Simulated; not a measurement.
# V_N (−1) in a 54-atom cell of AlN (F-43m)

Wanted: the geometry of V_N at charge −1 in AlN (F-43m), and the states that it brings. We take a cell of 54 host atoms with 1 N taken out.

Program: an electronic-structure code. Level of theory: plane-wave PAW DFT, r2SCAN; relaxation and single points of a defect supercell at fixed charge in a uniform background. Results are calculated unless marked as measured.

### Step 1. Starting point

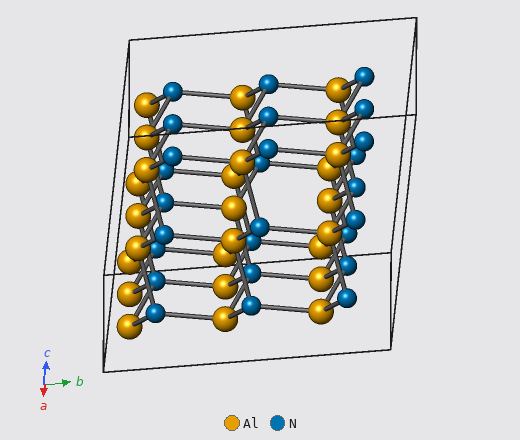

The starting structure, seen slightly off an axis (aluminium orange, nitrogen blue).

The cell holds 53 atoms: 27 Al and 26 N. Its edges and angles: a = 9.408 Å, b = 9.408 Å, c = 9.408 Å, α = 60.0°, β = 60.0°, γ = 60.0°. It derives from AlN (space group F-43m). Nearest the centre at fractional (0.417, 0.417, 0.417): Al32 at 1.92 Å, Al28 at 1.92 Å, Al27 at 1.92 Å, Al44 at 1.92 Å, N24 at 3.14 Å, N29 at 3.14 Å, N22 at 3.14 Å, N31 at 3.14 Å. The cell carries charge −1.

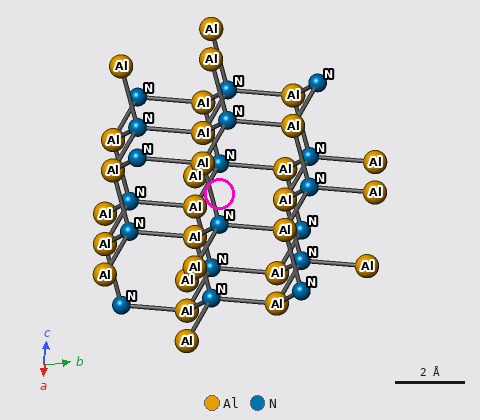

The atoms within 5 Å of the centre. A ring marks the centre wherever it is empty.

As a file:

```xyz
53
Lattice="0.0000 6.6525 6.6525 6.6525 0.0000 6.6525 6.6525 6.6525 0.0000" Properties=species:S:1:pos:R:3 pbc="T T T"
Al    0.0000    0.0000    0.0000
N     1.1088    1.1088    1.1088
Al    2.2175    2.2175    0.0000
N     3.3263    3.3263    1.1088
Al    4.4350    4.4350    0.0000
N     5.5438    5.5438    1.1088
Al    2.2175    0.0000    2.2175
N     3.3263    1.1088    3.3263
Al    4.4350    2.2175    2.2175
N     5.5438    3.3263    3.3263
Al    6.6525    4.4350    2.2175
N     7.7613    5.5438    3.3263
Al    4.4350    0.0000    4.4350
N     5.5438    1.1088    5.5438
Al    6.6525    2.2175    4.4350
N     7.7613    3.3263    5.5438
Al    8.8700    4.4350    4.4350
N     9.9788    5.5438    5.5438
Al    0.0000    2.2175    2.2175
N     1.1088    3.3263    3.3263
Al    2.2175    4.4350    2.2175
N     3.3263    5.5438    3.3263
Al    4.4350    6.6525    2.2175
N     5.5438    7.7613    3.3263
Al    2.2175    2.2175    4.4350
N     3.3263    3.3263    5.5438
Al    4.4350    4.4350    4.4350
Al    6.6525    6.6525    4.4350
N     7.7613    7.7613    5.5438
Al    4.4350    2.2175    6.6525
N     5.5438    3.3263    7.7613
Al    6.6525    4.4350    6.6525
N     7.7613    5.5438    7.7613
Al    8.8700    6.6525    6.6525
N     9.9788    7.7613    7.7613
Al    0.0000    4.4350    4.4350
N     1.1088    5.5438    5.5438
Al    2.2175    6.6525    4.4350
N     3.3263    7.7613    5.5438
Al    4.4350    8.8700    4.4350
N     5.5438    9.9788    5.5438
Al    2.2175    4.4350    6.6525
N     3.3263    5.5438    7.7613
Al    4.4350    6.6525    6.6525
N     5.5438    7.7613    7.7613
Al    6.6525    8.8700    6.6525
N     7.7613    9.9788    7.7613
Al    4.4350    4.4350    8.8700
N     5.5438    5.5438    9.9788
Al    6.6525    6.6525    8.8700
N     7.7613    7.7613    9.9788
Al    8.8700    8.8700    8.8700
N     9.9788    9.9788    9.9788
```

Screening for the image-charge correction: ε∞ = 4.64, ε0 = 8.51, computed on the host (DFPT, PBEsol, on the r2SCAN cell), and a cell off the functional's own equilibrium shifts the ionic part.

The relaxed host is scaled by +1.5 % along all axes; the dielectric constants are those of the unstrained host.

The cell's shortest repeat is 9.4 Å.

### Step 2. Relaxing the atoms, r2SCAN

Random displacements of about 0.05 Å break the site symmetry at the start, so that the relaxation can reach a distorted minimum if there is one. Forces are taken at one point at (¼, ¼, ¼). The cell holds 1 electron more than the neutral one, with a uniform background that keeps it neutral on the whole.

qm1.relax/input.yaml

```yaml
crystal:
  lattice:
    - [0.0, 6.65250271, 6.65250271]
    - [6.65250271, 0.0, 6.65250271]
    - [6.65250271, 6.65250271, 0.0]
  atoms:
    - { symbol: Al, position: [0.0, 0.0, 0.0] }
    - { symbol: "N", position: [0.08333333, 0.08333333, 0.08333333] }
    - { symbol: Al, position: [0.0, 0.0, 0.33333333] }
    - { symbol: "N", position: [0.08333333, 0.08333333, 0.41666667] }
    - { symbol: Al, position: [0.0, 0.0, 0.66666667] }
    - { symbol: "N", position: [0.08333333, 0.08333333, 0.75] }
    - { symbol: Al, position: [0.0, 0.33333333, 0.0] }
    - { symbol: "N", position: [0.08333333, 0.41666667, 0.08333333] }
    - { symbol: Al, position: [0.0, 0.33333333, 0.33333333] }
    - { symbol: "N", position: [0.08333333, 0.41666667, 0.41666667] }
    - { symbol: Al, position: [0.0, 0.33333333, 0.66666667] }
    - { symbol: "N", position: [0.08333333, 0.41666667, 0.75] }
    - { symbol: Al, position: [0.0, 0.66666667, 0.0] }
    - { symbol: "N", position: [0.08333333, 0.75, 0.08333333] }
    - { symbol: Al, position: [0.0, 0.66666667, 0.33333333] }
    - { symbol: "N", position: [0.08333333, 0.75, 0.41666667] }
    - { symbol: Al, position: [0.0, 0.66666667, 0.66666667] }
    - { symbol: "N", position: [0.08333333, 0.75, 0.75] }
    - { symbol: Al, position: [0.33333333, 0.0, 0.0] }
    - { symbol: "N", position: [0.41666667, 0.08333333, 0.08333333] }
    - { symbol: Al, position: [0.33333333, 0.0, 0.33333333] }
    - { symbol: "N", position: [0.41666667, 0.08333333, 0.41666667] }
    - { symbol: Al, position: [0.33333333, 0.0, 0.66666667] }
    - { symbol: "N", position: [0.41666667, 0.08333333, 0.75] }
    - { symbol: Al, position: [0.33333333, 0.33333333, 0.0] }
    - { symbol: "N", position: [0.41666667, 0.41666667, 0.08333333] }
    - { symbol: Al, position: [0.33333333, 0.33333333, 0.33333333] }
    - { symbol: Al, position: [0.33333333, 0.33333333, 0.66666667] }
    - { symbol: "N", position: [0.41666667, 0.41666667, 0.75] }
    - { symbol: Al, position: [0.33333333, 0.66666667, 0.0] }
    - { symbol: "N", position: [0.41666667, 0.75, 0.08333333] }
    - { symbol: Al, position: [0.33333333, 0.66666667, 0.33333333] }
    - { symbol: "N", position: [0.41666667, 0.75, 0.41666667] }
    - { symbol: Al, position: [0.33333333, 0.66666667, 0.66666667] }
    - { symbol: "N", position: [0.41666667, 0.75, 0.75] }
    - { symbol: Al, position: [0.66666667, 0.0, 0.0] }
    - { symbol: "N", position: [0.75, 0.08333333, 0.08333333] }
    - { symbol: Al, position: [0.66666667, 0.0, 0.33333333] }
    - { symbol: "N", position: [0.75, 0.08333333, 0.41666667] }
    - { symbol: Al, position: [0.66666667, 0.0, 0.66666667] }
    - { symbol: "N", position: [0.75, 0.08333333, 0.75] }
    - { symbol: Al, position: [0.66666667, 0.33333333, 0.0] }
    - { symbol: "N", position: [0.75, 0.41666667, 0.08333333] }
    - { symbol: Al, position: [0.66666667, 0.33333333, 0.33333333] }
    - { symbol: "N", position: [0.75, 0.41666667, 0.41666667] }
    - { symbol: Al, position: [0.66666667, 0.33333333, 0.66666667] }
    - { symbol: "N", position: [0.75, 0.41666667, 0.75] }
    - { symbol: Al, position: [0.66666667, 0.66666667, 0.0] }
    - { symbol: "N", position: [0.75, 0.75, 0.08333333] }
    - { symbol: Al, position: [0.66666667, 0.66666667, 0.33333333] }
    - { symbol: "N", position: [0.75, 0.75, 0.41666667] }
    - { symbol: Al, position: [0.66666667, 0.66666667, 0.66666667] }
    - { symbol: "N", position: [0.75, 0.75, 0.75] }
  host:
    repeats: [3, 3, 3]
    atoms:
      - { symbol: Al, position: [0.0, 0.0, 0.0] }
      - { symbol: "N", position: [0.25, 0.25, 0.25] }
total_charge: -1
basis:
  ecutwfc: 500
  xc_grid: 2
hamiltonian:
  xc: r2scan
  pseudopotentials: { kind: paw, paw: { folder: soft_1 } }
kpoints:
  mp_grid: { grid: [1, 1, 1], shift: [0.25, 0.25, 0.25] }
scf:
  occupations: { method: fixed }
  max_iter: 80
output:
  forces: true
  charged_corrections:
    epsilon: 4.64
    static_epsilon: 8.51
    defect_position: [0.416667, 0.416667, 0.416667]
relax:
  f_tol: 0.02
  max_steps: 80
  random_displacement: { amplitude: 0.05, seed: 9169 }
checkpoint:
  write: "../qm1.relax.run"
  compress: false
  write_wavefunctions: true
  write_every: 100000
```

Started as:

```sh
dft run input.yaml --threads 4 --pin off --max-ram 7536MiB --backend cpu --events-out ev --progress --plain --runs-dir out
```

Numbers of over 12 decimals in the logs are rounded to 6 here.

Log:

```text
[... repeated set-up lines and file paths are left out, and long positions are rounded to six places ...]
Engine: dft, aarch64-unknown-linux-gnu
Pseudopotentials: kind: paw
Pseudopotential: Al, paw, valence charge 3, recommended cutoff 500 eV (meta_gga), soft_1/Al.paw
Pseudopotential: N, paw, valence charge 5, recommended cutoff 500 eV (meta_gga), soft_1/N.paw
Functional definition: r2SCAN
  parameter k0 = 0.174
  parameter k1 = 0.065
  parameter a1 = 4.9479
  exchange = r2scan_x(k0 = k0, k1 = k1, a1 = a1)
  correlation = r2scan_c
Crystal: 53 atoms, lattice volume = 588.824 Å³
Basis set: ecut = 500 eV, 15065 PW (Γ), exchange–correlation on 144×144×144 points (8 copies of the dense FFT grid, shifted against one another)
Bands: 159, of which v1, the nominal top of the filled ones, is band 106 counted from 1 (105 counted from 0)
Symmetry: 1 space group operations
k-points: 1
Non-local potential: Al, projectors of the file, l = 0: 2, l = 1: 2, l = 2: 1
Non-local potential: N, projectors of the file, l = 0: 2, l = 1: 2, l = 2: 1
PAW form: soft (Blöchl's): semilocal exchange-correlation on the pseudo side does not see the compensation charge
PAW frozen core: Al, regenerated for the run's functional (the file was generated under x = pbe(κ = 0.804, μ = 0.219515), c = pbe(β = 0.066725))
PAW frozen core: N, regenerated for the run's functional (the file was generated under x = pbe(κ = 0.804, μ = 0.219515), c = pbe(β = 0.066725))
PAW one-centre angular grid: Al, 302 points (default); XC on 160 Gauss nodes
PAW one-centre angular grid: N, 302 points (default); XC on 160 Gauss nodes
Initial density: superposition of atomic densities (chi_scale 0.1, normalization cell, long waves kept (reshape's long-wave potential 0.17 eV rms))
Initial wavefunctions: pseudopotential atomic-orbital guess
Functional: x = r2scan, c = r2scan; τ floored in thin density (d = 2e-4 eV/Å³)
SCF iter   1: F=—  HF=-24684.924251 eV  |F-HF|=—  |Δ(HF+E_count)|=         —  Δρ=1.21e-1  dr2=1.10e2  dr2_τ=1.27e1  ethr=3.10e-3  ⟨swp⟩=5.0  Hψ=518  notcnv=0  defer=50
preconditioner: auto → Resta (q_TF=auto, 2.301 Å⁻¹)  ε∞=3.3  [insulator: Δε(μ)=0.429 eV  Ē_g=14.576 eV  n_scr=112 (ndim 8)  ℏωp=22.3 eV  f_vac=0.000  ε∞_Penn≈3.3]
SCF iter   2: F=—  HF=-24659.710915 eV  |F-HF|=—  |Δ(HF+E_count)|=    2.52e1  Δρ=4.49e-2  dr2=7.94e0  dr2_τ=2.52e0  ethr=3.10e-3  ⟨swp⟩=4.0  Hψ=350  notcnv=0  defer=48
SCF iter   3: F=—  HF=-24661.927791 eV  |F-HF|=—  |Δ(HF+E_count)|=    2.22e0  Δρ=2.29e-2  dr2=2.06e0  dr2_τ=1.06e-1  ethr=3.10e-3  ⟨swp⟩=3.0  Hψ=214  notcnv=0  defer=48
SCF iter   4: F=—  HF=-24662.173038 eV  |F-HF|=—  |Δ(HF+E_count)|=   2.45e-1  Δρ=2.33e-3  dr2=2.90e-2  dr2_τ=4.30e-3  ethr=9.73e-4  ⟨swp⟩=3.0  Hψ=220  notcnv=0  defer=49
SCF iter   5: F=—  HF=-24662.173860 eV  |F-HF|=—  |Δ(HF+E_count)|=   8.22e-4  Δρ=1.02e-3  dr2=5.95e-3  dr2_τ=9.54e-4  ethr=1.37e-5  ⟨swp⟩=3.0  Hψ=221  notcnv=0  defer=51
SCF iter   6: F=—  HF=-24662.173364 eV  |F-HF|=—  |Δ(HF+E_count)|=   4.96e-4  Δρ=2.45e-4  dr2=3.50e-4  dr2_τ=3.09e-5  ethr=2.80e-6  ⟨swp⟩=3.0  Hψ=267  notcnv=0  defer=51
SCF iter   7: F=—  HF=-24662.173573 eV  |F-HF|=—  |Δ(HF+E_count)|=   2.09e-4  Δρ=9.32e-5  dr2=7.10e-5  dr2_τ=4.92e-6  ethr=1.65e-7  ⟨swp⟩=2.0  Hψ=195  notcnv=0  defer=51
SCF iter   8: F=-24662.173576 eV  HF=-24662.173578 eV  |F-HF|=1.86e-6  |Δ(HF+E_count)|=   5.13e-6  Δρ=3.11e-5  dr2=6.22e-6  dr2_τ=7.58e-7  ethr=4.72e-9  ⟨swp⟩=3.0  Hψ=465  notcnv=0
SCF 1 converged in 8 iterations: F = -24662.173576 eV  dr2 = 6.22e-6
  greatest PAW one-centre occupation: 0.802 electrons in one spin orbital (limit 2), on the N atom at site 44 (counted from 0), in its partial waves of l = 0
relax step   1: F+E_penalty+E_count = -24662.17357588 eV  Δ(F+E_penalty+E_count) = +0.000e0 eV  max|allowed force component| = 1.935e0 eV/Å  Δτ_max = 0.0000 Å  (8 SCF iters, dr2 threshold 1.00e-5 eV, accepted)
[... the SCF cycles and remarks between the steps are left out from here to the last step ...]
relax step   2: F+E_penalty+E_count = -24663.17210608 eV  Δ(F+E_penalty+E_count) = -9.985e-1 eV  max|allowed force component| = 9.868e-1 eV/Å  Δτ_max = 0.0923 Å  (6 SCF iters, dr2 threshold 1.00e-4 eV, accepted)
relax step   3: F+E_penalty+E_count = -24663.64631281 eV  Δ(F+E_penalty+E_count) = -4.742e-1 eV  max|allowed force component| = 3.473e-1 eV/Å  Δτ_max = 0.0652 Å  (5 SCF iters, dr2 threshold 6.09e-5 eV, accepted)
relax step   4: F+E_penalty+E_count = -24663.61724530 eV  Δ(F+E_penalty+E_count) = +2.907e-2 eV  max|allowed force component| = 8.093e-1 eV/Å  Δτ_max = 0.1925 Å  (7 SCF iters, dr2 threshold 1.49e-5 eV, rejected (line search))
relax step   5: F+E_penalty+E_count = -24663.76290928 eV  Δ(F+E_penalty+E_count) = -1.166e-1 eV  max|allowed force component| = 3.651e-1 eV/Å  Δτ_max = 0.0677 Å  (8 SCF iters, accepted)
relax step   6: F+E_penalty+E_count = -24663.87453372 eV  Δ(F+E_penalty+E_count) = -1.116e-1 eV  max|allowed force component| = 1.280e-1 eV/Å  Δτ_max = 0.1000 Å  (6 SCF iters, dr2 threshold 1.65e-5 eV, accepted)
relax step   7: F+E_penalty+E_count = -24663.88673125 eV  Δ(F+E_penalty+E_count) = -1.220e-2 eV  max|allowed force component| = 7.789e-2 eV/Å  Δτ_max = 0.0202 Å  (6 SCF iters, dr2 threshold 2.01e-6 eV, accepted)
relax step   8: F+E_penalty+E_count = -24663.88867643 eV  Δ(F+E_penalty+E_count) = -1.945e-3 eV  max|allowed force component| = 4.592e-2 eV/Å  Δτ_max = 0.0147 Å  (6 SCF iters, dr2 threshold 7.46e-7 eV, accepted)
relax step   9: F+E_penalty+E_count = -24663.88923177 eV  Δ(F+E_penalty+E_count) = -5.553e-4 eV  max|allowed force component| = 1.503e-2 eV/Å  Δτ_max = 0.0071 Å  (4 SCF iters, dr2 threshold 7.33e-7 eV, accepted)
iter 1 solved again at ethr=3.25e-10 eV; its pass at ethr=3.10e-3 eV (dr2=6.90e-7 eV) is discarded
SCF iter   1: F=—  HF=-24663.889232 eV  |F-HF|=—  |Δ(HF+E_count)|=         —  Δρ=1.10e-5  dr2=6.89e-7  dr2_τ=3.05e-8  ethr=3.25e-10  ⟨swp⟩=1.0  Hψ=376  notcnv=0  defer=46
SCF iter   2: F=—  HF=-24663.889232 eV  |F-HF|=—  |Δ(HF+E_count)|=   1.67e-7  Δρ=6.38e-6  dr2=2.35e-7  dr2_τ=6.48e-9  ethr=3.25e-10  ⟨swp⟩=3.0  Hψ=209  notcnv=0  defer=46
SCF iter   3: F=-24663.889232 eV  HF=-24663.889232 eV  |F-HF|=2.10e-8  |Δ(HF+E_count)|=   1.40e-7  Δρ=2.90e-6  dr2=5.08e-8  dr2_τ=8.46e-9  ethr=4.72e-11  ⟨swp⟩=4.0  Hψ=377  notcnv=0
SCF 10 converged in 3 iterations: F = -24663.889232 eV  dr2 = 5.08e-8
relax step  10: F+E_penalty+E_count = -24663.88923193 eV  Δ(F+E_penalty+E_count) = -1.570e-7 eV  max|allowed force component| = 1.502e-2 eV/Å  Δτ_max = 0.0000 Å  (3 SCF iters, accepted)
NSCF: frozen V_eff on 1 k-points
the band table was solved once a step of the walk had ended and its energy, with any forces and stress, was formed, with the checks that follow a solve (944 applications of the Hamiltonian). They found nothing against the state; [...]
iter 1 solved again at ethr=2.40e-11 eV; its pass at ethr=3.10e-3 eV (dr2=5.09e-8 eV) is discarded
SCF iter   1: F=—  HF=-24663.889232 eV  |F-HF|=—  |Δ(HF+E_count)|=         —  Δρ=2.90e-6  dr2=5.08e-8  dr2_τ=8.44e-9  ethr=2.40e-11  ⟨swp⟩=1.0  Hψ=442  notcnv=0
SCF iter   2: F=-24663.889232 eV  HF=-24663.889232 eV  |F-HF|=4.17e-9  |Δ(HF+E_count)|=   2.11e-9  Δρ=1.06e-6  dr2=7.65e-9  dr2_τ=1.41e-9  ethr=2.40e-11  ⟨swp⟩=3.0  Hψ=375  notcnv=0
SCF 11 converged in 2 iterations: F = -24663.889232 eV  dr2 = 7.65e-9
NSCF: frozen V_eff on 1 k-points
the band table was solved once a step of the walk had ended and its energy, with any forces and stress, was formed, with the checks that follow a solve (635 applications of the Hamiltonian). They found nothing against the state; [...]
SCF converged after 2 iterations
Free energy (F): -24663.889232 eV
Harris-Foulkes:  -24663.889232 eV  (|F-HF|=4.17e-9)
Internal energy: -24663.889232 eV  (E = F + TS)
E sigma→0 (E₀):  -24663.889232 eV
Fermi energy:    9.676461 eV
--- Per-component energies (eV) ---
  E_band       = 224.310163
  E_kinetic    = 4092.536205
  E_local      = -5793.848439  (includes V_loc(G=0)·N_el)
  E_nonlocal   = 1134.465421
  E_hartree    = 2173.609688
  E_xc         = -2530.122638
  E_vxc        = -3085.886653  (∫ρ·V_xc dr)
  E_paw        = -16197.462922  (= ΣΔE_a)
  E_vpaw       = -635.220712  (= ΣTr[D̂ρ^β])
  E_aug_tail   = 0.000299  (compensation charges beyond the density's cutoff)
  E_vtau       = 165.044801  (kinetic-family band-sum trace: ∫τ·v_τ [+ j·A + Jᵃ·Aᵃ] dr)
  E_ewald      = -7540.675244
  E_core_change = -2.391603  (= ΣΔE_core)
  E_smearing   = -0.000000  (= −TS)
  E_closure    = 0.000000  (closes the sum)
  E_deformation_potential = -16.260550  (in the stress; not in F)
  Σ components = -24663.889232   (vs F -24663.889232, Δ=0.00e0)
--- Forces (eV/Å), atoms counted from 1 ---
  atom   1  Al    -0.00127572    -0.00386451    -0.00125669
  atom   2  N     -0.00235293     0.00268704     0.00027277
  [... 9 atoms left out ...]
  atom  12  N     -0.01058601    -0.00160429     0.00084399
  [... 3 atoms left out ...]
  atom  16  N     -0.00348033    -0.00008423     0.00180698
  [... 7 atoms left out ...]
  atom  24  N     -0.00091459    -0.01465008     0.00174456
  [... 2 atoms left out ...]
  atom  27  Al    -0.00339750    -0.00468192     0.00369793
  atom  28  Al     0.01499046     0.00586614     0.01166405
  [... 2 atoms left out ...]
  atom  31  N     -0.00191726     0.00911842    -0.00097863
  atom  32  Al     0.00955154     0.00483192    -0.00792335
  [... 6 atoms left out ...]
  atom  39  N     -0.00468007     0.00394272    -0.00240880
  [... 3 atoms left out ...]
  atom  43  N      0.00301521    -0.00123550     0.00098368
  atom  44  Al    -0.00546436     0.00065616     0.00017937
  [... 9 atoms left out ...]
  max |Σ_I F_I| component: 3.47e-3 eV/Å
--- Charged-cell corrections in eV (Makov–Payne, q = -1.000 e, ε = 8.510) ---
  F (periodic)     = -24663.889232  (uncorrected; the corrections below are reported, never added to it)
  E_corr1          = +0.291544  (monopole, q²α_M/2εL)
  F Makov-Payne    = -24663.597688  (F + E_corr1; no measured alignment; for a localised charge, not one spread in a band: unchecked)
  no potential alignment in this run, which stands beside a crystal: run the host's input off dft write-host-input, and read the two finished runs by dft place-levels (neither reads a slab, a wire or a sheet, whose cell leaves a vacuum)
--- Band table (eV) ---
  k-point 0: bands = ["-9.2312", "-8.5442", "-8.2068", "-8.1562", [... 151 left out ...] "16.9558", "17.2363", "17.4191", "17.4228"]
--- Relaxed structure (10 steps of the walk, 9 accepted, 0 SCFs on fresh bases) ---
  F+E_penalty+E_count = -24663.88923193 eV   max|allowed force component| = 1.502e-2 eV/Å
  atoms:
    - { symbol: Al, position: [-7.470085946362669e-5, 0.000220, -0.000670] }
    - { symbol: N, position: [0.083747, 0.084094, 0.082567] }
    [... 9 atoms left out ...]
    - { symbol: N, position: [0.077787, 0.422201, 0.753061] }
    [... 3 atoms left out ...]
    - { symbol: N, position: [0.091436, 0.746339, 0.415153] }
    [... 7 atoms left out ...]
    - { symbol: N, position: [0.421949, 0.077999, 0.753112] }
    [... 2 atoms left out ...]
    - { symbol: Al, position: [0.323186, 0.323419, 0.355284] }
    - { symbol: Al, position: [0.326610, 0.326778, 0.656438] }
    [... 2 atoms left out ...]
    - { symbol: N, position: [0.413928, 0.754397, 0.077839] }
    - { symbol: Al, position: [0.357952, 0.661228, 0.326297] }
    [... 6 atoms left out ...]
    - { symbol: N, position: [0.745968, 0.091813, 0.415171] }
    [... 3 atoms left out ...]
    - { symbol: N, position: [0.754018, 0.414258, 0.077921] }
    - { symbol: Al, position: [0.660835, 0.358215, 0.326463] }
    [... 9 atoms left out ...]
```

Wall time 75 s (4 threads of Arm Neoverse V1, shared host); peak memory 1.2 GiB.

(Part 1 of 2 ends here.)

[Logs are printed without paths, hosts, clocks, repeated set-up lines and the standing remarks that a program may print on its own settings, such as how far it seeks lower states.]

[Hosts, paths, dates, database ids (printed as entryN), source tags and the programs' standing remarks are cut or masked in the printed files.]

[A defect's name tells the site on which it was built; relaxed atoms can leave that site.]

[For some hosts the program warned that the k-mesh of the response run may be too coarse for force constants and the static dielectric constant; such warnings are not shown here.]
